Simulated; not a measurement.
# V_O in MgO: formation energy and charge states

An O vacancy (V_O) in MgO (Fm3̄m), in a supercell of 216 atoms. The total energies were computed with PBEsol. Zero on the horizontal axis is the valence edge.

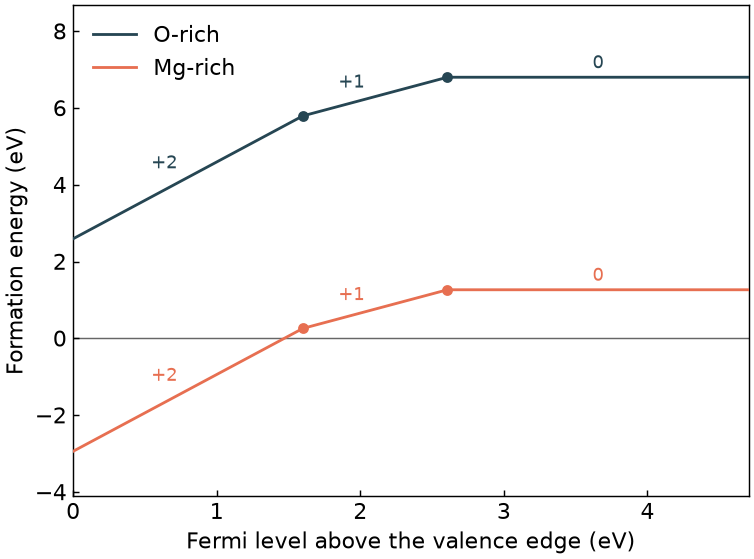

From the valence edge to the conduction edge the lowest charge state goes +2 → +1 → 0. The transition levels are ε(+2/+1) = 1.60 eV and ε(+1/0) = 2.61 eV, counted from the valence edge. Going from O-rich to Mg-rich conditions lowers all formation energies by 5.53 eV and leaves the transition levels where they are. Under Mg-rich conditions the energy falls below zero for some positions of the Fermi level, where the crystal would take up the defect by itself. Compounds other than the host aren't considered in these limits. Charge states from +2 to 0 were run. Charged states carry corrections for the periodic images and the potential's zero, of up to 0.55 eV. PBEsol gives a gap of 4.70 eV, probably less than the measured one, and it can misplace deep levels by an eV or more.

Wall times in the study that this comes from, which may hold more runs than are used here, on shared hosts:

| run | level | formula | atoms | charge | k-mesh | cutoff | hardware | wall time |
| --- | --- | --- | --- | --- | --- | --- | --- | --- |
| DFPT phonons | PBEsol | MgO | 2 | 0 | 10×10×10 | 420 eV | 10 threads of AMD EPYC 7R13 (Zen 3) | 1.7 s |
| SCF | PBEsol | MgO | 2 | 0 | 11×11×11 | 420 eV | 10 threads of AMD EPYC 7R13 (Zen 3) | 0.25 s |
| SCF | PBEsol | MgO | 216 | 0 | 1×1×1 | 420 eV | 1 × NVIDIA H100 80GB HBM3 with 10 threads of AMD EPYC 7R13 (Zen 3) | 2.6 s |
| relaxation of atoms | PBEsol | Mg108O107 | 215 | 0 | 1×1×1 | 420 eV | 1 × NVIDIA H100 80GB HBM3 with 10 threads of AMD EPYC 7R13 (Zen 3) | 12 s |
| relaxation of atoms | PBEsol, spin-polarised | Mg108O107 | 215 | +1 | 1×1×1 | 420 eV | 1 × NVIDIA H100 80GB HBM3 with 10 threads of AMD EPYC 7R13 (Zen 3) | 17 s |
| relaxation of atoms | PBEsol | Mg108O107 | 215 | +2 | 1×1×1 | 420 eV | 1 × NVIDIA H100 80GB HBM3 with 10 threads of AMD EPYC 7R13 (Zen 3) | 15 s |
| SCF, from a saved state | PBEsol | Mg108O107 | 215 | 0 | 2×2×2 | 420 eV | 1 × NVIDIA H100 80GB HBM3 with 10 threads of AMD EPYC 7R13 (Zen 3) | 23 s |
| SCF and fields at the nuclei, from a saved state | PBEsol, spin-polarised | Mg108O107 | 215 | +1 | 2×2×2 | 420 eV | 1 × NVIDIA H100 80GB HBM3 with 10 threads of AMD EPYC 7R13 (Zen 3) | 14 s |
| SCF, from a saved state | PBEsol | Mg108O107 | 215 | +2 | 2×2×2 | 420 eV | 1 × NVIDIA H100 80GB HBM3 with 10 threads of AMD EPYC 7R13 (Zen 3) | 23 s |
| SCF and bands | PBEsol | MgO | 8 | 0 | 6×6×6 | 420 eV | 10 threads of AMD EPYC 7R13 (Zen 3) | 1.1 s |
| place-levels (post-processing) | PBEsol | Mg108O107 | 215 | 0 | – | – | 10 threads of AMD EPYC 7R13 (Zen 3) | 0.48 s |

Each time is that of one step. Some steps read the files of earlier runs, which need not all be listed here.
